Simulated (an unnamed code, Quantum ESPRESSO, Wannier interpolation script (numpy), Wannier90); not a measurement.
# MnV: anomalous Hall and Nernst conductivities from Wannier functions, part 2 of 3

How large a transverse current does the Berry curvature of MnV drive, and how does it follow the filling?

Quantum ESPRESSO and Wannier90; PBE, plane waves, spinors with spin–orbit coupling; Wannier interpolation.

So far. Step 2 (Self-consistent run): The largest moment ends at 0.16 μB, far under the largest typed one.

### Step 7. Check of the interpolation

Level of this step: PBE plane-wave DFT on spinors with spin-orbit coupling, PseudoDojo norm-conserving fully relativistic potentials; Wannier interpolation (Wannier90).

Before any sum the model is held against the path.

The input, w.win:

```
(the same file with)
geninterp = true
```

The run is started by

```bash
OMP_NUM_THREADS=1 postw90.x w > geninterp.out
```

The program printed:

```text
[excerpt: banners, tables of k-points and intermediate centres left out]
                                    SYSTEM
                                    ------
                              Lattice Vectors (Ang)
                    a_1     1.439118  -2.083578   0.000000
                    a_2     1.439118   2.083578   0.000000
                    a_3     0.000000   0.000000   3.969126
                   Unit Cell Volume:      23.80296  (Ang^3)
                        Reciprocal-Space Vectors (Ang^-1)
                    b_1     2.182999  -1.507787   0.000000
                    b_2     2.182999   1.507787  -0.000000
                    b_3    -0.000000   0.000000   1.583015
 *----------------------------------------------------------------------------*
 |   Site       Fractional Coordinate          Cartesian Coordinate (Ang)     |
 +----------------------------------------------------------------------------+
 | mn   1   0.00000   0.00000   0.00000   |    0.00000   0.00000   0.00000    |
 | v    1   0.50000   0.50000   0.50000   |    1.43912   0.00000   1.98456    |
 *----------------------------------------------------------------------------*
 *-------------------------------- POSTW90 -----------------------------------*
 |  Number of Wannier Functions               :                36             |
 |  Number of electrons per state             :                 1             |
 |  Scissor shift applied to conduction bands :             0.000             |
 |  Number of valence bands                   :       not defined             |
 |  Fermi energy (eV)                         :             0.000             |
 |  Output verbosity (1=low, 5=high)          :                 1             |
 |  Timing Level (1=low, 5=high)              :                 1             |
[... cut ...]
 *----------------------------------------------------------------------------*
 *------------------------Generic Band Interpolation--------------------------*
 |  Compute Properties at given k-points      :                 T             |
 |  Calculate band gradients                  :                 F             |
 |  Write data into a single file             :                 T             |
 *----------------------------------------------------------------------------*
 *---------------------------------- K-MESH ----------------------------------*
 +----------------------------------------------------------------------------+
 |                    Distance to Nearest-Neighbour Shells                    |
 |                    ------------------------------------                    |
 |          Shell             Distance (Ang^-1)          Multiplicity         |
 |          -----             -----------------          ------------         |
 +----------------------------------------------------------------------------+
 | The b-vectors are chosen automatically                                     |
 | The following shells are used:                       1,  2,  3             |
 +----------------------------------------------------------------------------+
 |                        Shell   # Nearest-Neighbours                        |
 |                        -----   --------------------                        |
 |                          1               2                                 |
 |                          2               4                                 |
 |                          3               2                                 |
 +----------------------------------------------------------------------------+
 | Completeness relation is fully satisfied [Eq. (B1), PRB 56, 12847 (1997)]  |
 +----------------------------------------------------------------------------+
 |                  b_k Vectors (Ang^-1) and Weights (Ang^2)                  |
 |                  ----------------------------------------                  |
 |            No.         b_k(x)      b_k(y)      b_k(z)        w_b           |
 |            ---        --------------------------------     --------        |
 +----------------------------------------------------------------------------+
 |                           b_k Directions (Ang^-1)                          |
 |                           -----------------------                          |
 |            No.           x           y           z                         |
 |            ---        --------------------------------                     |
 +----------------------------------------------------------------------------+
 Reading restart information from file w.chk :
 written on   at 21:49:36 ... done
 *---------------------------------------------------------------------------*
 |                      Generic Band Interpolation routines                  |
 *---------------------------------------------------------------------------*
 |                                All done.                                  |
 *---------------------------------------------------------------------------*
 *===========================================================================*
 *===========================================================================*
 All done: postw90 exiting
```

Wannier model against the run's bands. Electronic bands along the path, in eV, zero at the Fermi level; # counts the bands kept:

```csv
point,#9,#10,#11,#12,#13,#14,#15,#16
Γ,-0.91,-0.81,-0.29,-0.27,0.38,0.58,0.60,0.74
Y,0.66,0.67,1.24,1.32,1.39,1.52,1.79,1.85
C0,-1.30,-1.25,1.17,1.18,1.33,1.36,1.41,1.43
Σ0,-1.30,-1.25,1.17,1.18,1.33,1.36,1.41,1.43
Γ,-0.91,-0.81,-0.29,-0.27,0.38,0.58,0.60,0.74
Z,-0.86,-0.79,-0.43,-0.36,-0.16,-0.03,0.07,0.14
```

The same for DFT:

```csv
point,#9,#10,#11,#12,#13,#14,#15,#16
Γ,-0.91,-0.81,-0.29,-0.27,0.38,0.58,0.60,0.74
Y,0.66,0.67,1.24,1.32,1.39,1.52,1.79,1.85
C0,-1.28,-1.23,1.17,1.18,1.33,1.37,1.41,1.43
Σ0,-1.28,-1.23,1.17,1.18,1.33,1.37,1.41,1.43
Γ,-0.91,-0.81,-0.29,-0.27,0.38,0.58,0.60,0.74
Z,-0.86,-0.79,-0.43,-0.36,-0.16,-0.03,0.07,0.14
```

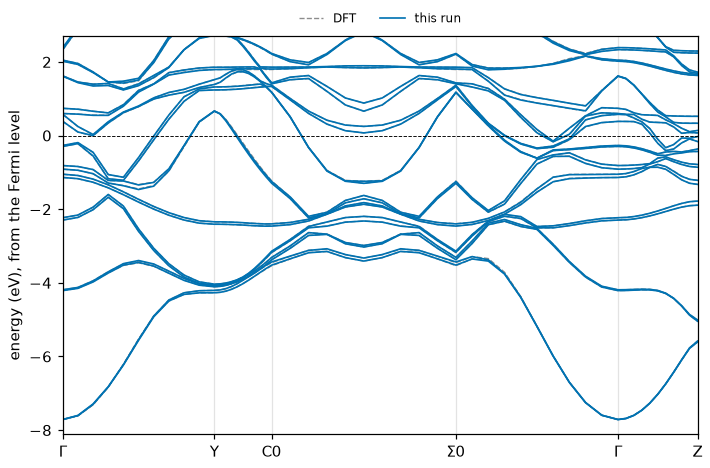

Electronic bands along the path; dashed: DFT.

Numbers from this step:

| Property | Result |
| --- | --- |
| miss along the path near the Fermi energy, r.m.s. | 0.0068 eV |
| miss along the path near the Fermi energy, largest | 0.0484 eV |

### Step 8. Hall conductivity by postw90

postw90 sums the same curvature point by point at zero temperature, here on a coarse mesh as a check of size and sign.

The input, w.win:

```
(the same file with)
berry = true
berry_task = ahc
berry_kmesh = 14 14 8
berry_curv_adpt_kmesh = 3
berry_curv_adpt_kmesh_thresh = 50
fermi_energy_min = 17.9067
fermi_energy_max = 19.9067
fermi_energy_step = 0.1
```

The run is started by

```bash
OMP_NUM_THREADS=1 mpirun -n 2 postw90.x w > ahc.out
```

The program printed:

```text
[excerpt: banners, tables of k-points and intermediate centres left out]
                                    SYSTEM
                                    ------
                              Lattice Vectors (Ang)
                    a_1     1.439118  -2.083578   0.000000
                    a_2     1.439118   2.083578   0.000000
                    a_3     0.000000   0.000000   3.969126
                   Unit Cell Volume:      23.80296  (Ang^3)
                        Reciprocal-Space Vectors (Ang^-1)
                    b_1     2.182999  -1.507787   0.000000
                    b_2     2.182999   1.507787  -0.000000
                    b_3    -0.000000   0.000000   1.583015
 *----------------------------------------------------------------------------*
 |   Site       Fractional Coordinate          Cartesian Coordinate (Ang)     |
 +----------------------------------------------------------------------------+
 | mn   1   0.00000   0.00000   0.00000   |    0.00000   0.00000   0.00000    |
 | v    1   0.50000   0.50000   0.50000   |    1.43912   0.00000   1.98456    |
 *----------------------------------------------------------------------------*
 *-------------------------------- POSTW90 -----------------------------------*
 |  Number of Wannier Functions               :                36             |
 |  Number of electrons per state             :                 1             |
 |  Scissor shift applied to conduction bands :             0.000             |
 |  Number of valence bands                   :       not defined             |
 |  Fermi energy     :      21 steps from   17.907 to   19.907 eV             |
 |  Output verbosity (1=low, 5=high)          :                 1             |
 |  Timing Level (1=low, 5=high)              :                 1             |
[... cut ...]
 ==========     0.7756     0.6166   -66.4271
 Fermi energy (ev):   18.9067
  Points triggering refinement:    0( 0.00%)
 AHC (S/cm)       x          y          z
 ==========    -3.4428     1.1492    28.7218
 Fermi energy (ev):   19.0067
  Points triggering refinement:    4( 0.26%)
 AHC (S/cm)       x          y          z
 ==========    -0.3367     0.4980  -109.5356
 Fermi energy (ev):   19.1067
  Points triggering refinement:    0( 0.00%)
 AHC (S/cm)       x          y          z
 ==========     3.6703    10.1468    49.6675
 Fermi energy (ev):   19.2067
  Points triggering refinement:    2( 0.13%)
 AHC (S/cm)       x          y          z
 ==========     0.1408    -1.8306   -46.3325
 Fermi energy (ev):   19.3067
  Points triggering refinement:    2( 0.13%)
 AHC (S/cm)       x          y          z
 ==========    16.8706    -5.1902    -7.7610
 Fermi energy (ev):   19.4067
  Points triggering refinement:   12( 0.77%)
 AHC (S/cm)       x          y          z
 ==========     0.4649   -21.8074   -24.4538
 Fermi energy (ev):   19.5067
  Points triggering refinement:    0( 0.00%)
 AHC (S/cm)       x          y          z
 ==========     1.4474     4.9651   -55.0322
 Fermi energy (ev):   19.6067
  Points triggering refinement:    2( 0.13%)
 AHC (S/cm)       x          y          z
 ==========    29.9896   -13.7076    39.7244
 Fermi energy (ev):   19.7067
  Points triggering refinement:    0( 0.00%)
 AHC (S/cm)       x          y          z
 ==========     2.7465     7.8361   131.8056
 Fermi energy (ev):   19.8067
  Points triggering refinement:    7( 0.45%)
 AHC (S/cm)       x          y          z
 ==========   -17.9993     0.3270   -74.0956
 Fermi energy (ev):   19.9067
  Points triggering refinement:    0( 0.00%)
 AHC (S/cm)       x          y          z
 ==========    -6.1772     3.6555    -2.3115
 *===========================================================================*
 *===========================================================================*
 All done: postw90 exiting
```

T = 0 K, mesh [14, 14, 8]. Table of anomalous Hall conductivity by shift of the Fermi energy, zero at the Fermi energy typed for the model:

```csv
shift of the Fermi energy (eV),yz (S/cm),zx (S/cm),xy (S/cm)
-1.000,-4.4,-1.1,-85.6
-0.900,-1.3,-11.6,-91.4
-0.800,7.7,1.8,-45.1
-0.700,1.4,-4.1,13.5
-0.600,0.5,6.5,37.3
-0.500,-18.7,0.2,-87.1
-0.400,-11.1,0.8,85.5
-0.300,1.3,0.7,54.4
-0.200,34.8,-11.4,308
-0.100,0.8,0.6,-66.4
0.000,-3.4,1.1,28.7
0.100,-0.3,0.5,-110
0.200,3.7,10.1,49.7
0.300,0.1,-1.8,-46.3
0.400,16.9,-5.2,-7.8
0.500,0.5,-21.8,-24.5
0.600,1.4,5,-55
0.700,30,-13.7,39.7
0.800,2.7,7.8,132
0.900,-18,0.3,-74.1
1.000,-6.2,3.7,-2.3
```

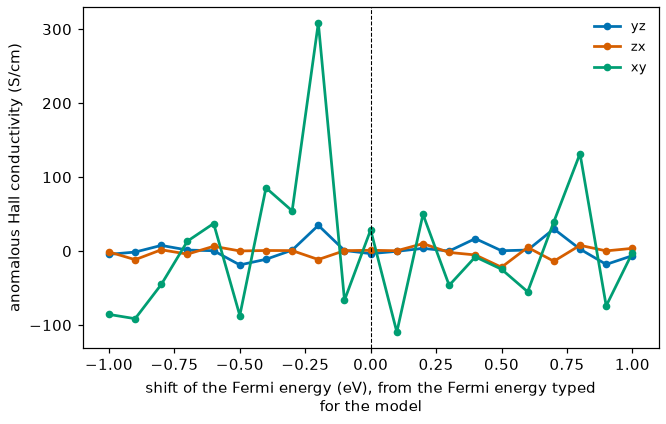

Anomalous Hall conductivity against shift of the Fermi energy.

The scan is centred on the Fermi energy typed for the model. At zero temperature and on this coarse mesh it is a rough check: at zero shift it gives (-3, 1, 29) S/cm, and the dense sum at 300 K, made further on, gives (0, 0, -6).

(Continued in part 3 of 3.)

[Logs and program files are shortened in this print: banners, set-up blocks, solver, clock and traceback lines can be left out without a mark of their own.]

[Logs are printed without paths, hosts, clocks, repeated set-up lines and the standing remarks that a program may print on its own settings, such as how far it seeks lower states.]

[Hosts, paths, dates, database ids (printed as entryN), source tags and the programs' standing remarks are cut or masked in the printed files.]

[Where a cell is said to come from a database of computed structures, the database is the Materials Project.]

[Lattice constants of own cells that a recipe calls measured were typed without a cited source.]

[This study's Quantum ESPRESSO runs used version 7.5.]
